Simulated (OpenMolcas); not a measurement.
**M06-HF/ANO-RCC-VTZP (DKH2, RICD fitting) run of SO2F2 (SMILES O=S(=O)(F)F)**

Aim: the vertical electron affinity of SO2F2 at M06-HF/ANO-RCC-VTZP (DKH2, RICD fitting), from 2 runs. 

Program for the calculation: OpenMolcas 26.06.

**Measured values to compare with.**

From NIST CCCBDB, for the gas: dipole moment 1.12 D.

The runs below are set against these values where they give the same quantity.

## Step 1: The system as given

The species is SO2F2 (5 atoms), meant as a singlet with charge 0. As SMILES, `O=S(=O)(F)F`. Geometry: relaxed at PBE0-D4/def2-TZVP.

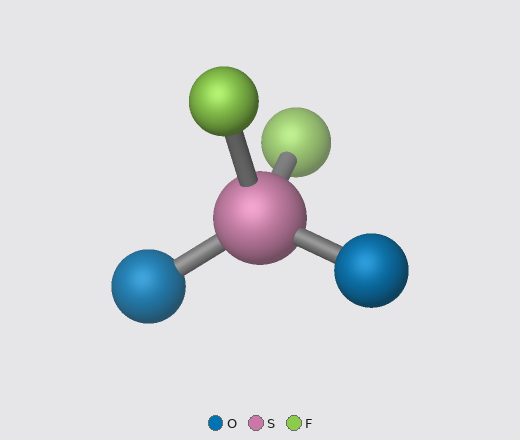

Viewed from a chosen angle; oxygen blue, sulfur pink, fluorine green.

## Step 2: A single-point energy at M06-HF/ANO-RCC-VTZP (DKH2, RICD fitting)

geom.xyz

```xyz
5

O     -0.388200    -0.151100     1.421700
S      0.070900    -0.096900     0.095900
O      1.129600    -0.862200    -0.418700
F     -1.140900    -0.267600    -0.837400
F      0.328600     1.377800    -0.261400
```

job.input

```
&GATEWAY
Coord=geom.xyz
Basis=ANO-RCC-VTZP
Group=NoSym
RICD
&SEWARD
Relativistic=R02O02
Expert
&SCF
KSDFT=M06HF
PrOrbitals=1 1
```

Started as:

```console
export MOLCAS_MEM=1860
pymolcas job.input > job.log
```

What it wrote:

```text
--- Start Module: gateway ---
[...]
--- Stop Module: gateway /rc=_RC_ALL_IS_WELL_ ---
[...]
--- Start Module: seward ---
[...]
 ###    WARNING:  EXPERT option is ON!                                       ###
 ###############################################################################
               SEWARD will generate:
[...]
      Basis functions          154
--- Stop Module: seward /rc=_RC_ALL_IS_WELL_ ---
[...]
--- Start Module: scf ---
[...]
       Convergence after  12 Iterations
[...]
::    Total KS-DFT energy                            -749.7878635783
[...]
      Total spin, S                                     0.0000000000
[...]
      Total electronic charge=   50.000000
      Total            charge=   -0.000000
[...]
      Dipole Moment (debye):
      Origin of the operator (angstrom)=   -0.0128    0.0175   -0.0173
                   X= -5.6959E-01               Y=  7.7832E-01               Z= -7.7097E-01           Total=  1.2348E+00
      Quadrupole Moment (debye*angstrom):
[...]
--- Stop Module: scf /rc=_RC_ALL_IS_WELL_ ---
[...]
```

It took 38 s on 1 thread of Arm Neoverse V2, shared host; peak memory 0.18 GiB.

## Step 3: The doublet anion

geom.xyz is that of step 2.

job.inp

```
* F2O2S Kohn-Sham DFT
>>> EXPORT MOLCAS_PRINT=2
&GATEWAY
Coord = geom.xyz
Basis = ANO-RCC-VTZP
Group = NoSym
RICD
&SEWARD
Relativistic = R02O02
Expert
&SCF
UHF
Charge = -1
Spin = 2
KSDFT = M06HF
PrOrbitals = 1 1
```

Started as:

```console
export MOLCAS_MEM=1860
pymolcas job.inp > job.log
```

What it wrote:

```text
--- Start Module: gateway ---
[...]
--- Stop Module: gateway /rc=_RC_ALL_IS_WELL_ ---
[...]
--- Start Module: seward ---
[...]
 ###    WARNING:  EXPERT option is ON!                                       ###
 ###############################################################################
               SEWARD will generate:
[...]
      Basis functions          154
--- Stop Module: seward /rc=_RC_ALL_IS_WELL_ ---
[...]
--- Start Module: scf ---
[...]
       Convergence after  20 Iterations
[...]
::    Total KS-DFT energy                            -749.7278402366
[...]
      Total spin, S                                     0.5040628232
[...]
      Total electronic charge=   51.000000
      Total            charge=   -1.000000
[...]
      Dipole Moment (debye):
      Origin of the operator (angstrom)=   -0.0128    0.0175   -0.0173
                   X= -6.5532E-01               Y=  8.9470E-01               Z= -8.8645E-01           Total=  1.4198E+00
      Center of Charge (angstrom)
[...]
--- Stop Module: scf /rc=_RC_ALL_IS_WELL_ ---
[...]
```

It took 86 s on 1 thread of Arm Neoverse V2, shared host; peak memory 0.18 GiB.

## Step 4: What came out

At M06-HF/ANO-RCC-VTZP (DKH2, RICD fitting):

```
                                         quantity          value
                      singlet SO2F2: total energy  -749.78786 Eh
                     singlet SO2F2: dipole moment         1.23 D
                       singlet SO2F2: HOMO energy      -15.24 eV
                       singlet SO2F2: LUMO energy        1.85 eV
                     singlet SO2F2: HOMO–LUMO gap       17.09 eV
                      doublet anion: total energy  -749.72784 Eh
doublet anion: HOMO energy (highest over α and β)        1.25 eV
 doublet anion: LUMO energy (lowest over α and β)        7.23 eV
                              doublet anion: ⟨S²⟩          0.758
vertical electron affinity (to the doublet anion)      -1.633 eV
```

This program's gradients are faulty for this kind of reference, so any forces in the log (doublet anion) can't be trusted; the energy can. The anion lies 1.63 eV (38 kcal/mol) above the neutral: the electron isn't bound at this level, and such a value depends on the basis. Without diffuse functions anions come out too high. At M06-HF/ANO-RCC-VTZP: Experiment gives 1.12 D for the dipole moment (NIST CCCBDB), so the computed value is 0.11 D (10 %) too high. The HOMO (doublet anion) lies at positive energy, 1.25 eV; only total energies tell whether the electron is bound.
